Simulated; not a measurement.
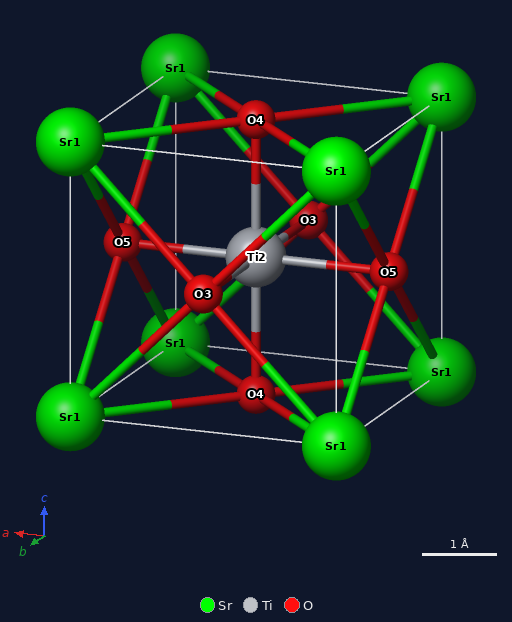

The structure as given in the input (ball-and-stick view of the cell of the calculation, seen at an oblique angle; atoms are numbered from 1 in the order of the input).

SrTiO$_{3}$: geometry relaxation (part 1 of 2)

- system: SrTiO$_{3}$ (Pm-3m, 5 atoms in the cell)
- method: DFT PBE, scalar-relativistic, plane waves, PAW, no spin polarisation

The structure derives from a Materials Project entry. Figures and captions count atoms from 1; the log counts them from 0 in places.

Input file:
```yaml
crystal:
  lattice:
    - [3.91270131, 0.0, 0.0]
    - [0.0, 3.91270131, 0.0]
    - [0.0, 0.0, 3.91270131]
  atoms:
    - { symbol: Sr, position: [0.0, 0.0, 0.0] }
    - { symbol: Ti, position: [0.5, 0.5, 0.5] }
    - { symbol: O, position: [0.5, 0.0, 0.5] }
    - { symbol: O, position: [0.5, 0.5, 0.0] }
    - { symbol: O, position: [0.0, 0.5, 0.5] }
basis:
  ecutwfc: 420
kpoints:
  mp_grid: { grid: [6, 6, 6] }
hamiltonian:
  xc: pbe
scf:
  occupations: { method: gaussian, width: 0.02 }
output:
  forces: true
  stress: true
  eigenvalues: true
relax:
  adjacent_minimum: "off"
  f_tol: 0.005
  max_steps: 80
  cell: { stress_tol: 0.05 }
```

Run on 8 threads of Arm Neoverse V1, 24 GiB of memory available, shared host.

Launched with:
```bash
dft run input.yaml --threads 8 --pin off --max-ram 16384MiB --backend cpu --events-out ev --progress --plain --runs-dir out
```

Log:
```
Engine: dft, aarch64-unknown-linux-gnu
Pseudopotentials: kind: paw
Pseudopotential: Sr, paw, valence charge 10, recommended cutoff 420 eV (normal), Sr.paw
Pseudopotential: Ti, paw, valence charge 12, recommended cutoff 420 eV (normal), Ti.paw
Pseudopotential: O, paw, valence charge 6, recommended cutoff 420 eV (normal), O.paw
Functional definition: PBE
  parameter kappa = 0.804
  parameter beta = 0.06672455060314922
  exchange = pbe_x(kappa = kappa, mu = beta*pi^2/3)
  correlation = pbe_c(beta = beta)
Crystal: 5 atoms, lattice volume = 59.900 Å³
Basis set: ecut = 420 eV, 1189 PW (Γ), exchange–correlation on 54×54×54 points (8 copies of the dense FFT grid, shifted against one another)
Bands: 25, of which v1, the nominal top of the filled ones, is band 20 counted from 1 (19 counted from 0)
Symmetry: 48 space group operations
Space group: Pm-3m (ITA 221), of the structure as read, at distance tolerance 3.9e-5 Å
k-points: 20 of 216
Non-local potential: Sr, projectors of the file, l = 0: 3, l = 1: 2, l = 2: 2
Non-local potential: Ti, projectors of the file, l = 0: 3, l = 1: 2, l = 2: 3, l = 3: 1
Non-local potential: O, projectors of the file, l = 0: 2, l = 1: 2, l = 2: 1
PAW form: soft (Blöchl's): semilocal exchange-correlation on the pseudo side does not see the compensation charge
PAW one-centre angular grid: Sr, 110 points (default); XC on 64 Gauss nodes
PAW one-centre angular grid: Ti, 590 points (default); XC on 64 Gauss nodes
PAW one-centre angular grid: O, 110 points (default); XC on 64 Gauss nodes
Initial density: superposition of atomic densities (neutral atoms: chi_scale 0, normalization atom), corrected by the library's trained network
Initial wavefunctions: pseudopotential atomic-orbital guess
Functional: x = pbe(κ = 0.804, μ = 0.2195149727645171), c = pbe(β = 0.06672455060314922)
SCF iter   1: F=—  HF=-7754.473884 eV  |F-HF|=—  |Δ(HF+E_count)|=         —  Δρ=1.97e-3  dr2=1.32e-3  ethr=1.77e-3  ⟨swp⟩=7.5  Hψ=2666  notcnv=0
preconditioner: auto → Resta (q_TF=auto, 2.551 Å⁻¹)  ε∞=5.6  [insulator: Δε(μ)=1.857 eV  Ē_g=12.212 eV  σ=0.020 eV  W_gap=1.00  n_scr=18 (ndim 8)  ℏωp=26.3 eV  f_vac=0.000  D(μ)=0.00/eV (n_scr^D=0)  ε∞_Penn≈5.6]
SCF iter   2: F=—  HF=-7754.476244 eV  |F-HF|=—  |Δ(HF+E_count)|=   2.36e-3  Δρ=9.18e-4  dr2=2.16e-4  ethr=3.29e-6  ⟨swp⟩=3.4  Hψ=1124  notcnv=0  defer=9
SCF iter   3: F=—  HF=-7754.476365 eV  |F-HF|=—  |Δ(HF+E_count)|=   1.21e-4  Δρ=2.31e-4  dr2=1.95e-5  ethr=5.41e-7  ⟨swp⟩=2.5  Hψ=714  notcnv=0  defer=11
SCF iter   4: F=—  HF=-7754.475755 eV  |F-HF|=—  |Δ(HF+E_count)|=   6.10e-4  Δρ=6.46e-5  dr2=2.98e-6  ethr=4.87e-8  ⟨swp⟩=2.0  Hψ=874  notcnv=0  defer=10
SCF iter   5: F=—  HF=-7754.475754 eV  |F-HF|=—  |Δ(HF+E_count)|=   2.07e-7  Δρ=2.32e-5  dr2=4.55e-7  ethr=7.46e-9  ⟨swp⟩=1.9  Hψ=512  notcnv=0  defer=10
SCF iter   6: F=-7754.475754 eV  HF=-7754.475754 eV  |F-HF|=2.94e-8  |Δ(HF+E_count)|=   4.51e-8  Δρ=5.26e-6  dr2=3.81e-8  ethr=2.50e-10  ⟨swp⟩=8.6  Hψ=2272  notcnv=0
SCF 1 converged in 6 iterations: F = -7754.475754 eV  dr2 = 3.81e-8
  greatest PAW one-centre occupation: 0.999 electrons in one spin orbital (limit 2), on the Ti atom at site 1 (counted from 0), in its partial waves of l = 0
relax step   1: F+E_penalty+E_count = -7754.47575427 eV  Δ(F+E_penalty+E_count) = +0.000e0 eV  max|allowed force component| = 1.419e-29 eV/Å  Δτ_max = 0.0000 Å  P = +3.221 GPa  Ω = 59.900 Å³  (6 SCF iters, dr2 threshold 1.00e-7 eV, accepted)
Crystal: 5 atoms, lattice volume = 60.876 Å³
Basis set: ecut = 420 eV, 1213 PW (Γ), exchange–correlation on 54×54×54 points (8 copies of the dense FFT grid, shifted against one another)
Initial density: handed on by an earlier stage of this run
Initial wavefunctions: those handed on with the density
iter 1 solved again at ethr=4.67e-6 eV; its pass at ethr=3.10e-3 eV (dr2=1.87e-3 eV) is discarded
SCF iter   1: F=—  HF=-7754.483637 eV  |F-HF|=—  |Δ(HF+E_count)|=         —  Δρ=2.09e-3  dr2=2.00e-3  ethr=4.67e-6  ⟨swp⟩=2.0  Hψ=2736  notcnv=0
preconditioner: auto → Resta (q_TF=auto, 2.544 Å⁻¹)  ε∞=5.6  [insulator: Δε(μ)=1.824 eV  Ē_g=12.105 eV  σ=0.020 eV  W_gap=1.00  n_scr=18 (ndim 8)  ℏωp=26.1 eV  f_vac=0.000  D(μ)=0.00/eV (n_scr^D=0)  ε∞_Penn≈5.6]
SCF iter   2: F=—  HF=-7754.483270 eV  |F-HF|=—  |Δ(HF+E_count)|=   3.67e-4  Δρ=6.69e-4  dr2=2.21e-4  ethr=4.67e-6  ⟨swp⟩=2.0  Hψ=785  notcnv=0
SCF iter   3: F=—  HF=-7754.482633 eV  |F-HF|=—  |Δ(HF+E_count)|=   6.37e-4  Δρ=2.43e-4  dr2=3.13e-5  ethr=5.53e-7  ⟨swp⟩=2.1  Hψ=757  notcnv=0
iter 4 did not close the SCF: its close was put off for the readings that it lacked (scf_convergence_deferred on its scf_iter line)
SCF iter   4: F=-7754.482641 eV  HF=-7754.482641 eV  |F-HF|=4.46e-7  |Δ(HF+E_count)|=   7.93e-6  Δρ=4.10e-5  dr2=4.34e-7  ethr=7.83e-8  ⟨swp⟩=3.0  Hψ=972  notcnv=0
iter 5 did not close the SCF: its close was put off for the readings that it lacked (scf_convergence_deferred on its scf_iter line)
SCF iter   5: F=-7754.482641 eV  HF=-7754.482641 eV  |F-HF|=3.94e-8  |Δ(HF+E_count)|=   5.17e-7  Δρ=7.90e-6  dr2=3.31e-8  ethr=1.09e-9  ⟨swp⟩=2.0  Hψ=759  notcnv=0
SCF iter   6: F=-7754.482641 eV  HF=-7754.482641 eV  |F-HF|=2.30e-9  |Δ(HF+E_count)|=   4.72e-8  Δρ=1.77e-6  dr2=2.30e-9  ethr=8.29e-11  ⟨swp⟩=2.0  Hψ=1700  notcnv=0
SCF 2 converged in 6 iterations: F = -7754.482641 eV  dr2 = 2.30e-9
relax step   2: F+E_penalty+E_count = -7754.48264131 eV  Δ(F+E_penalty+E_count) = -6.887e-3 eV  max|allowed force component| = 3.879e-30 eV/Å  Δτ_max = 0.0000 Å  P = +0.233 GPa  Ω = 60.876 Å³  energy of the carried Pulay correction = -3.511e-3 eV  (6 SCF iters, dr2 threshold 5.00e-7 eV, accepted)
Crystal: 5 atoms, lattice volume = 60.954 Å³
iter 1 solved again at ethr=2.95e-8 eV; its pass at ethr=3.10e-3 eV (dr2=1.18e-5 eV) is discarded
SCF iter   1: F=—  HF=-7754.483059 eV  |F-HF|=—  |Δ(HF+E_count)|=         —  Δρ=1.49e-4  dr2=9.73e-6  ethr=2.95e-8  ⟨swp⟩=2.0  Hψ=2594  notcnv=0
preconditioner: auto → Resta (q_TF=auto, 2.543 Å⁻¹)  ε∞=5.6  [insulator: Δε(μ)=1.839 eV  Ē_g=12.104 eV  σ=0.020 eV  W_gap=1.00  n_scr=18 (ndim 8)  ℏωp=26.1 eV  f_vac=0.000  D(μ)=0.00/eV (n_scr^D=0)  ε∞_Penn≈5.6]
SCF iter   2: F=—  HF=-7754.482423 eV  |F-HF|=—  |Δ(HF+E_count)|=   6.36e-4  Δρ=6.28e-5  dr2=1.93e-6  ethr=2.43e-8  ⟨swp⟩=2.0  Hψ=900  notcnv=0
SCF iter   3: F=—  HF=-7754.482422 eV  |F-HF|=—  |Δ(HF+E_count)|=   1.01e-7  Δρ=1.67e-5  dr2=1.44e-7  ethr=4.83e-9  ⟨swp⟩=2.6  Hψ=772  notcnv=0
iter 4 did not close the SCF: its close was put off for the readings that it lacked (scf_convergence_deferred on its scf_iter line)
SCF iter   4: F=-7754.482423 eV  HF=-7754.482423 eV  |F-HF|=2.01e-9  |Δ(HF+E_count)|=   4.46e-8  Δρ=5.27e-6  dr2=1.67e-8  ethr=3.60e-10  ⟨swp⟩=2.4  Hψ=756  notcnv=0
iter 5 did not close the SCF: its close was put off for the readings that it lacked (scf_convergence_deferred on its scf_iter line)
SCF iter   5: F=-7754.482423 eV  HF=-7754.482423 eV  |F-HF|=1.82e-11  |Δ(HF+E_count)|=   8.97e-9  Δρ=1.40e-6  dr2=7.40e-10  ethr=4.17e-11  ⟨swp⟩=2.0  Hψ=795  notcnv=0
SCF iter   6: F=-7754.482423 eV  HF=-7754.482423 eV  |F-HF|=3.64e-12  |Δ(HF+E_count)|=  3.04e-10  Δρ=3.36e-7  dr2=7.04e-11  ethr=1.85e-12  ⟨swp⟩=1.4  Hψ=1310  notcnv=0
SCF 3 converged in 6 iterations: F = -7754.482423 eV  dr2 = 7.04e-11
relax step   3: F+E_penalty+E_count = -7754.48242255 eV  Δ(F+E_penalty+E_count) = +2.188e-4 eV  max|allowed force component| = 2.186e-30 eV/Å  Δτ_max = 0.0000 Å  P = +0.006 GPa  Ω = 60.954 Å³  energy of the carried Pulay correction = -3.787e-3 eV  (6 SCF iters, dr2 threshold 1.36e-7 eV, accepted)
Initial wavefunctions: pseudopotential atomic-orbital guess (no wavefunctions were taken with the density)
iter 1 solved again at ethr=3.68e-7 eV; its pass at ethr=3.10e-3 eV (dr2=1.47e-4 eV) is discarded
SCF iter   1: F=—  HF=-7754.487072 eV  |F-HF|=—  |Δ(HF+E_count)|=         —  Δρ=2.93e-4  dr2=3.84e-6  ethr=3.68e-7  ⟨swp⟩=3.8  Hψ=4042  notcnv=0
preconditioner: auto → Resta (q_TF=auto, 2.543 Å⁻¹)  ε∞=5.6  [insulator: Δε(μ)=1.842 eV  Ē_g=12.105 eV  σ=0.020 eV  W_gap=1.00  n_scr=18 (ndim 8)  ℏωp=26.1 eV  f_vac=0.000  D(μ)=0.00/eV (n_scr^D=0)  ε∞_Penn≈5.6]
SCF iter   2: F=—  HF=-7754.486687 eV  |F-HF|=—  |Δ(HF+E_count)|=   3.85e-4  Δρ=1.43e-4  dr2=6.74e-7  ethr=9.61e-9  ⟨swp⟩=2.2  Hψ=906  notcnv=0
SCF iter   3: F=—  HF=-7754.486774 eV  |F-HF|=—  |Δ(HF+E_count)|=   8.71e-5  Δρ=4.17e-5  dr2=7.25e-8  ethr=1.69e-9  ⟨swp⟩=2.7  Hψ=814  notcnv=0
SCF iter   4: F=—  HF=-7754.486782 eV  |F-HF|=—  |Δ(HF+E_count)|=   7.34e-6  Δρ=1.50e-6  dr2=8.30e-10  ethr=1.81e-10  ⟨swp⟩=2.0  Hψ=800  notcnv=0
SCF iter   5: F=—  HF=-7754.486782 eV  |F-HF|=—  |Δ(HF+E_count)|=   5.11e-9  Δρ=4.39e-7  dr2=1.37e-10  ethr=2.08e-12  ⟨swp⟩=2.5  Hψ=805  notcnv=0
SCF iter   6: F=-7754.486782 eV  HF=-7754.486782 eV  |F-HF|=5.46e-12  |Δ(HF+E_count)|=  1.64e-11  Δρ=1.00e-7  dr2=4.86e-12  ethr=1.00e-12  ⟨swp⟩=4.7  Hψ=1815  notcnv=0
SCF 4 converged in 6 iterations: F = -7754.486782 eV  dr2 = 4.86e-12
relax step   4: F+E_penalty+E_count = -7754.48678168 eV  Δ(F+E_penalty+E_count) = -4.359e-3 eV  max|allowed force component| = 5.686e-30 eV/Å  Δτ_max = 0.0000 Å  P = +0.127 GPa  Ω = 60.954 Å³  stress off target by 1.27e-1 GPa  SCF on the basis re-selected at this cell (its energy is not comparable with the rows above)  (6 SCF iters)
basis re-selected at this cell: Δ(F+E_penalty+E_count) = -4.359e-3 eV, ΔP = +0.122 GPa vs the last step (what re-selecting the basis moved, of the pressure what is left beyond the Pulay correction that the steps carried, after the strain that the cell walked since its last selection, with what the two solves' SCF thresholds leave and, on support functions, any second-order correction that the steps lacked; it is no measure of the basis error at this ecutwfc). This SCF's stress stands 1.27e-1 GPa from its target on what of the cell is left free (relax.cell.stress_tol is 5.00e-2 GPa) and its largest allowed force component is 5.69e-30 eV/Å (relax.f_tol is 5.00e-3 eV/Å): not within both, so this SCF does not close the relaxation
Crystal: 5 atoms, lattice volume = 60.997 Å³
iter 1 solved again at ethr=8.16e-9 eV; its pass at ethr=3.10e-3 eV (dr2=3.26e-6 eV) is discarded
SCF iter   1: F=—  HF=-7754.487289 eV  |F-HF|=—  |Δ(HF+E_count)|=         —  Δρ=7.92e-5  dr2=2.59e-6  ethr=8.16e-9  ⟨swp⟩=2.0  Hψ=2597  notcnv=0
preconditioner: auto → Resta (q_TF=auto, 2.543 Å⁻¹)  ε∞=5.6  [insulator: Δε(μ)=1.840 eV  Ē_g=12.099 eV  σ=0.020 eV  W_gap=1.00  n_scr=18 (ndim 8)  ℏωp=26.0 eV  f_vac=0.000  D(μ)=0.00/eV (n_scr^D=0)  ε∞_Penn≈5.6]
SCF iter   2: F=—  HF=-7754.486645 eV  |F-HF|=—  |Δ(HF+E_count)|=   6.44e-4  Δρ=3.99e-5  dr2=7.70e-7  ethr=6.49e-9  ⟨swp⟩=2.2  Hψ=905  notcnv=0
SCF iter   3: F=—  HF=-7754.486645 eV  |F-HF|=—  |Δ(HF+E_count)|=   5.85e-8  Δρ=1.01e-5  dr2=5.06e-8  ethr=1.93e-9  ⟨swp⟩=2.3  Hψ=719  notcnv=0
iter 4 did not close the SCF: its close was put off for the readings that it lacked (scf_convergence_deferred on its scf_iter line)
SCF iter   4: F=-7754.486645 eV  HF=-7754.486645 eV  |F-HF|=3.37e-9  |Δ(HF+E_count)|=   9.05e-9  Δρ=4.59e-6  dr2=1.31e-8  ethr=1.27e-10  ⟨swp⟩=2.1  Hψ=700  notcnv=0
iter 5 did not close the SCF: its close was put off for the readings that it lacked (scf_convergence_deferred on its scf_iter line)
SCF iter   5: F=-7754.486645 eV  HF=-7754.486645 eV  |F-HF|=6.37e-11  |Δ(HF+E_count)|=   2.75e-9  Δρ=1.04e-6  dr2=3.13e-10  ethr=3.26e-11  ⟨swp⟩=2.2  Hψ=793  notcnv=0
SCF iter   6: F=-7754.486645 eV  HF=-7754.486645 eV  |F-HF|=0.00e0  |Δ(HF+E_count)|=  1.76e-10  Δρ=2.51e-7  dr2=3.31e-11  ethr=1.00e-12  ⟨swp⟩=1.9  Hψ=1359  notcnv=0
SCF 5 converged in 6 iterations: F = -7754.486645 eV  dr2 = 3.31e-11
relax step   5: F+E_penalty+E_count = -7754.48664542 eV  Δ(F+E_penalty+E_count) = +1.363e-4 eV  max|allowed force component| = 7.405e-29 eV/Å  Δτ_max = 0.0000 Å  P = +0.004 GPa  Ω = 60.997 Å³  energy of the carried Pulay correction = -1.540e-4 eV  (6 SCF iters, dr2 threshold 4.06e-8 eV, accepted)
iter 1 solved again at ethr=3.59e-7 eV; its pass at ethr=3.10e-3 eV (dr2=1.43e-4 eV) is discarded
SCF iter   1: F=—  HF=-7754.487685 eV  |F-HF|=—  |Δ(HF+E_count)|=         —  Δρ=3.77e-5  dr2=3.40e-7  ethr=3.59e-7  ⟨swp⟩=3.8  Hψ=4036  notcnv=0
preconditioner: auto → Resta (q_TF=auto, 2.543 Å⁻¹)  ε∞=5.6  [insulator: Δε(μ)=1.841 eV  Ē_g=12.100 eV  σ=0.020 eV  W_gap=1.00  n_scr=18 (ndim 8)  ℏωp=26.0 eV  f_vac=0.000  D(μ)=0.00/eV (n_scr^D=0)  ε∞_Penn≈5.6]
SCF iter   2: F=—  HF=-7754.487046 eV  |F-HF|=—  |Δ(HF+E_count)|=   6.39e-4  Δρ=1.58e-5  dr2=4.86e-8  ethr=8.50e-10  ⟨swp⟩=3.0  Hψ=1024  notcnv=0
SCF iter   3: F=—  HF=-7754.487047 eV  |F-HF|=—  |Δ(HF+E_count)|=   2.13e-7  Δρ=1.07e-5  dr2=2.26e-8  ethr=1.21e-10  ⟨swp⟩=1.0  Hψ=500  notcnv=0
SCF iter   4: F=—  HF=-7754.487047 eV  |F-HF|=—  |Δ(HF+E_count)|=   1.77e-7  Δρ=5.98e-7  dr2=1.51e-10  ethr=5.64e-11  ⟨swp⟩=2.1  Hψ=795  notcnv=0
SCF iter   5: F=—  HF=-7754.487047 eV  |F-HF|=—  |Δ(HF+E_count)|=  3.37e-11  Δρ=3.18e-7  dr2=5.40e-11  ethr=1.00e-12  ⟨swp⟩=1.4  Hψ=542  notcnv=0
SCF iter   6: F=-7754.487047 eV  HF=-7754.487047 eV  |F-HF|=1.82e-12  |Δ(HF+E_count)|=  2.82e-11  Δρ=1.28e-7  dr2=6.51e-12  ethr=1.00e-12  ⟨swp⟩=4.2  Hψ=1648  notcnv=0
SCF 6 converged in 6 iterations: F = -7754.487047 eV  dr2 = 6.51e-12
relax step   6: F+E_penalty+E_count = -7754.48704685 eV  Δ(F+E_penalty+E_count) = -4.014e-4 eV  max|allowed force component| = 5.448e-29 eV/Å  Δτ_max = 0.0000 Å  P = +0.006 GPa  Ω = 60.997 Å³  stress off target by 5.59e-3 GPa  SCF on the basis re-selected at this cell (its energy is not comparable with the rows above)  (6 SCF iters)
```

Cost: the PBE cell relaxation behind this (5 atoms in its input) took 2.9 s of wall time on 8 threads of Arm Neoverse V1. The machine was shared, so the time is rough. The program was a development build.
